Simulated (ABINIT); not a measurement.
Two runs on GaN (F-43m).

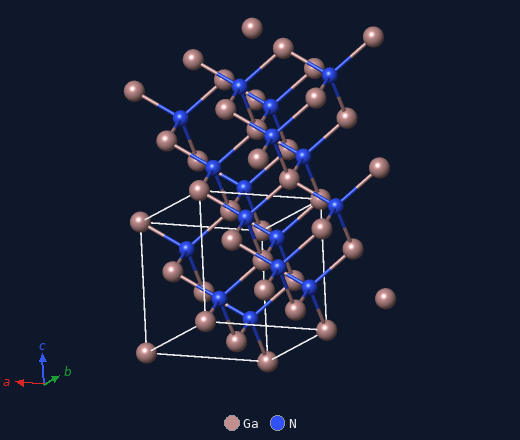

The structure (gallium pink, nitrogen blue). Bonds to atoms that aren't drawn are left out. 1×2×2 conventional cells are drawn. Some periodic images of atoms are drawn too.

```xyz
2
Lattice="0.0000 2.2535 2.2535 2.2535 0.0000 2.2535 2.2535 2.2535 0.0000" Properties=species:S:1:pos:R:3 pbc="T T T"
Ga    0.0000    0.0000    0.0000
N     3.3803    3.3803    3.3803
```

The cell and positions are those that the Materials Project relaxed with its own functionals (PBE, PBE+U or r2SCAN), kept fixed. This is not the form that GaN usually takes at ambient conditions.

The first (ABINIT, G0W0 on LDA, norm-conserving files, 4×4×4 mesh, 36 bands, screening to 130.6 eV, Godby-Needs plasmon pole) moved the gap on the mesh from 1.77 eV to 2.24 eV.

Q: What gap does the second give (ABINIT, evGW0 on LDA, norm-conserving files, 4×4×4 mesh, 36 bands, screening to 130.6 eV, Godby-Needs plasmon pole, carried to self-consistency)?

2.34 eV, that is +0.10 eV from the first. Updating the levels in G widens the gap a little.

The 4×4×4 mesh is coarse for this cell, which bears on the long-range parts of exchange and screening.

The norm-conserving file of at least one element keeps a d shell over frozen s and p shells of the same row. Exchange with those shells is missing from the self-energy, an error of 0.3 to 0.9 eV in cases checked, whose sign depends on which edge lies on those atoms.

Wall times in the study that this comes from, which may hold more runs than are used here (ABINIT, LDA, GaN, 2 atoms, cutoff 36 Ha), all on 4 MPI ranks of Arm Neoverse V2, shared host:

| run | k-mesh | bands | screening cutoff | frequencies | runs | wall time |
| --- | --- | --- | --- | --- | --- | --- |
| SCF | 8×8×8 | – | – | – | 1 | 7 s |
| states at fixed density | 4×4×4 | 40 | – | – | 1 | 4.3 s |
| screening | 4×4×4 | 36 | 4.8 Ha | plasmon pole | 1 | 4.2 s |
| G0W0 self-energy | 4×4×4 | 36 | 4.8 Ha | plasmon pole | 1 | 2.1 s |
| evGW0 self-energy, one cycle | 4×4×4 | 36 | 4.8 Ha | plasmon pole | 2 | 11 s each |

Each time is that of one step. Some steps read the files of earlier runs, which need not all be listed here.

[Paths, hosts, dates, memory and timing lines, banners, echoed tables and standing remarks are left out of the program output.]

[Logs are printed without paths, hosts, clocks, repeated set-up lines and the standing remarks that a program may print on its own settings, such as how far it seeks lower states.]

[Runs of the session that timed out or met a known fault of the program may be left out.]

[Hosts, paths, dates, database ids (printed as entryN), source tags and the programs' standing remarks are cut or masked in the printed files.]

[G0W0 gaps are taken among the corrected bands and points alone; a level outside them can change the order at an edge.]

[Where the unnamed code stands beside ABINIT at settings called matched, ABINIT's density can come from a denser mesh and the files from another edition; pairs whose starting gaps differed by over 0.03 eV were left out, so agreement reads better than it is.]
